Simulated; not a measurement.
Single-point calculation, with input and output: K₃Sr (charge −0.1)

- system: K₃Sr (4 atoms in the cell, total charge −0.1)
- method: DFT PBEsol, scalar-relativistic, plane waves, PAW, no spin polarisation

The structure derives from a Materials Project entry. Figures and captions count atoms from 1; the log counts them from 0 in places.

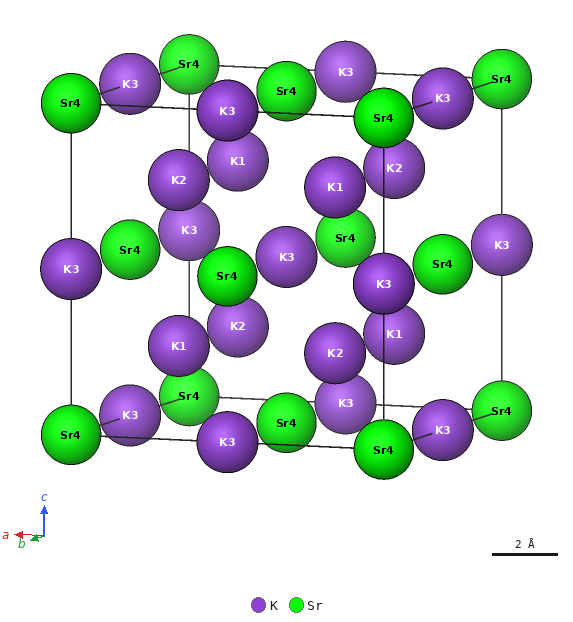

The structure (spheres-only view of the cell 4 times as large as that of the calculation, set on its symmetry axes, seen at an oblique angle; atoms are numbered from 1 in the order of the input).

### The input
```yaml
crystal:
  lattice:
    - [0.0, 5.165856, 5.165856]
    - [5.165856, 0.0, 5.165856]
    - [5.165856, 5.165856, 0.0]
  atoms:
    - { symbol: K, position: [0.25, 0.25, 0.25] }
    - { symbol: K, position: [0.75, 0.75, 0.75] }
    - { symbol: K, position: [0.5, 0.5, 0.5] }
    - { symbol: Sr, position: [0.0, 0.0, 0.0] }
total_charge: -0.1
basis:
  ecutwfc: 500
  fft_grid_basis: typed
kpoints:
  mp_grid: { grid: [6, 6, 6] }
hamiltonian:
  xc: pbesol
scf:
  occupations: { method: gaussian, width: 0.05 }
output:
  forces: true
  stress: true
  eigenvalues: true
  bader: true
  write_density: true
  volumetric_format: npy
```

Hardware: 1 thread of Intel Xeon (Emerald Rapids), 360 GiB of memory available, shared host.

Launch command:
```bash
dft run input.yaml --threads 1 --pin off --max-ram 2560MiB --backend cpu --events-out ev --progress --plain --runs-dir out
```

### Log
```
Engine: dft, x86_64-unknown-linux-gnu
Pseudopotentials: kind: paw
Pseudopotential: K, paw, valence charge 9, recommended cutoff 420 eV (normal), K.paw
Pseudopotential: Sr, paw, valence charge 10, recommended cutoff 420 eV (normal), Sr.paw
Functional definition: PBEsol
  exchange = pbesol_x
  correlation = pbesol_c
Crystal: 4 atoms, lattice volume = 275.713 Å³
Basis set: ecut = 500 eV, 6879 PW (Γ), exchange–correlation on 108×108×108 points (8 copies of the dense FFT grid, shifted against one another)
Bands: 23, of which v1, the nominal top of the filled ones, is band 19 counted from 1 (18 counted from 0)
Symmetry: 48 space group operations
Space group: Fm-3m (ITA 225), of the structure as read, at distance tolerance 6.5e-5 Å
k-points: 16 of 216
Non-local potential: K, projectors of the file, l = 0: 3, l = 1: 2, l = 2: 2
Non-local potential: Sr, projectors of the file, l = 0: 3, l = 1: 2, l = 2: 2
PAW form: soft (Blöchl's): semilocal exchange-correlation on the pseudo side does not see the compensation charge
PAW frozen core: K, regenerated for the run's functional, and the local potential with it (the file was generated under x = pbe(κ = 0.804, μ = 0.2195149727645171), c = pbe(β = 0.06672455060314922))
PAW frozen core: Sr, regenerated for the run's functional, and the local potential with it (the file was generated under x = pbe(κ = 0.804, μ = 0.2195149727645171), c = pbe(β = 0.06672455060314922))
PAW one-centre angular grid: K, 110 points (default); XC on 64 Gauss nodes
PAW one-centre angular grid: Sr, 110 points (default); XC on 64 Gauss nodes
Initial density: superposition of atomic densities (neutral atoms scaled as one to the charged cell's electrons: chi_scale 0, normalization atom), corrected by the library's trained network
Initial wavefunctions: pseudopotential atomic-orbital guess
Functional: x = pbesol(κ = 0.804, μ = 0.12345679012345678), c = pbesol(β = 0.046)
SCF iter   1: F=—  HF=-8039.599900 eV  |F-HF|=—  |Δ(HF+E_count)|=         —  Δρ=3.09e-3  dr2=3.24e-2  ethr=1.77e-3  ⟨swp⟩=9.1  Hψ=2288  notcnv=0
preconditioner: auto → Resta (q_TF=auto, 1.953 Å⁻¹)  ε∞=8.8  [insulator: Δε(μ)=0.106 eV  Ē_g=1.813 eV  σ=0.050 eV  W_gap=0.58  n_scr=26 (ndim 8)  ℏωp=5.1 eV  f_vac=0.000  D(μ)=3.82/eV (n_scr^D=14)  ε∞_Penn≈8.8]
SCF iter   2: F=—  HF=-8039.589281 eV  |F-HF|=—  |Δ(HF+E_count)|=   1.06e-2  Δρ=1.31e-3  dr2=8.01e-3  ethr=8.74e-5  ⟨swp⟩=3.6  Hψ=852  notcnv=0  defer=3
SCF iter   3: F=—  HF=-8039.585592 eV  |F-HF|=—  |Δ(HF+E_count)|=   3.69e-3  Δρ=3.41e-4  dr2=5.53e-4  ethr=2.16e-5  ⟨swp⟩=2.3  Hψ=652  notcnv=0  defer=3
SCF iter   4: F=—  HF=-8039.585429 eV  |F-HF|=—  |Δ(HF+E_count)|=   1.64e-4  Δρ=6.59e-5  dr2=1.26e-5  ethr=1.49e-6  ⟨swp⟩=3.1  Hψ=711  notcnv=0  defer=3
SCF iter   5: F=—  HF=-8039.585386 eV  |F-HF|=—  |Δ(HF+E_count)|=   4.30e-5  Δρ=1.53e-5  dr2=1.01e-6  ethr=3.39e-8  ⟨swp⟩=2.7  Hψ=652  notcnv=0  defer=3
SCF iter   6: F=-8039.585386 eV  HF=-8039.585386 eV  |F-HF|=4.03e-9  |Δ(HF+E_count)|=   4.40e-7  Δρ=2.81e-6  dr2=4.11e-8  ethr=2.70e-10  ⟨swp⟩=9.8  Hψ=1920  notcnv=0
SCF 1 converged in 6 iterations: F = -8039.585386 eV  dr2 = 4.11e-8
  greatest PAW one-centre occupation: 0.988 electrons in one spin orbital (limit 2), on the Sr atom at site 3 (counted from 0), in its partial waves of l = 0
SCF converged after 6 iterations
Free energy (F): -8039.585386 eV
Harris-Foulkes:  -8039.585386 eV  (|F-HF|=4.03e-9)
Internal energy: -8039.580662 eV  (E = F + TS)
E sigma→0 (E₀):  -8039.583024 eV
Entropy (-TS):   -0.004724 eV (-1.181 meV/atom)
Fermi energy:    2.391805 eV
--- Per-component energies (eV) ---
  E_band       = -575.597544
  E_kinetic    = 995.758476
  E_local      = -3054.044252  (includes V_loc(G=0)·N_el)
  E_nonlocal   = 246.431633
  E_hartree    = 1004.657730
  E_xc         = -564.858416
  E_vxc        = -642.876645  (∫ρ·V_xc dr)
  E_paw        = -4930.124137  (= ΣΔE_a)
  E_vpaw       = -130.179654  (= ΣTr[D̂ρ^β])
  E_aug_tail   = -0.000007  (compensation charges beyond the density's cutoff)
  E_ewald      = -1737.859693
  E_core_change = 0.458003  (= ΣΔE_core)
  E_smearing   = -0.004724  (= −TS)
  E_closure    = 0.000000  (closes the sum)
  E_deformation_potential = -0.628676  (in the stress; not in F)
  Σ components = -8039.585386   (vs F -8039.585386, Δ=0.00e0)
--- Forces (eV/Å), atoms counted from 1 ---
  atom   1  K     -0.00000000    -0.00000000     0.00000000
  atom   2  K     -0.00000000    -0.00000000     0.00000000
  atom   3  K      0.00000000    -0.00000000     0.00000000
  atom   4  Sr    -0.00000000     0.00000000     0.00000000
  max |Σ_I F_I| component: 8.10e-18 eV/Å
--- Stress (GPa, compression-positive) ---
       -0.324238      -0.000000      -0.000000
        0.000000      -0.324238       0.000000
       -0.000000      -0.000000      -0.324238
  P = ⅓ Tr σ = -0.3242 GPa (-3.242 kbar)
--- Band table (eV; the first three rows and the last of 16) ---
  k-point 0: bands = ["-35.2397", "-29.4359", "-29.3464", "-29.3456", "-17.1913", "-17.1913", "-17.1913", "-12.9890", "-12.9890", "-12.9890", "-12.9059", "-12.9059", "-12.9059", "-12.8891", "-12.8891", "-12.8891", "-0.2633", "3.1502", "3.1502", "3.1502", "3.2682", "3.2682", "3.5498"]
  k-point 1: bands = ["-35.2397", "-29.4359", "-29.3464", "-29.3457", "-17.1914", "-17.1913", "-17.1913", "-12.9896", "-12.9896", "-12.9891", "-12.9046", "-12.9046", "-12.9032", "-12.8919", "-12.8897", "-12.8897", "-0.1287", "2.6679", "3.1259", "3.1259", "3.2617", "3.2617", "3.3589"]
  k-point 2: bands = ["-35.2397", "-29.4358", "-29.3463", "-29.3459", "-17.1914", "-17.1914", "-17.1914", "-12.9909", "-12.9909", "-12.9890", "-12.9018", "-12.9018", "-12.8983", "-12.8975", "-12.8913", "-12.8913", "0.2567", "1.7943", "3.0663", "3.0663", "3.2380", "3.2916", "3.2916"]
  k-point 15: bands = ["-35.2397", "-29.4357", "-29.3462", "-29.3460", "-17.1914", "-17.1914", "-17.1914", "-12.9949", "-12.9920", "-12.9868", "-12.9081", "-12.8968", "-12.8954", "-12.8940", "-12.8930", "-12.8923", "1.1195", "1.6221", "1.9308", "1.9988", "3.2955", "3.3055", "3.7760"]
--- Bader charges: 4 sites ---
  site symbol  charge [e]  shift [e]
     0      K      0.3912     0.0000
     1      K      0.3912     0.0000
     2      K      0.4127     0.0000
     3     Sr     -1.2951     0.0000
  estimated error of the sums over rays = 2.6e-4 e
```

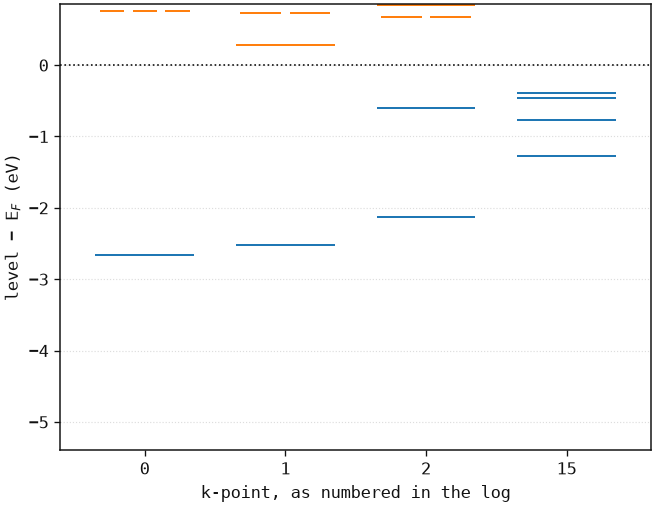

Kohn–Sham levels near the Fermi level (dotted) at the few k-points that the log prints; levels within 0.02 eV of each other stand side by side. The system is metallic on the full mesh.

### Summary

```tsv
quantity	value
outcome	converged
space group (tolerance 0.01 Å)	Fm-3m (225)
electrons treated	37.100
free energy	−8039.5854 eV
Fermi energy	2.392 eV
gap on the k-point mesh	none (metallic)
pressure	−0.32 GPa
largest force (length of the vector)	under 0.001 eV/Å
wall time	25 s
peak memory	0.64 GiB
```
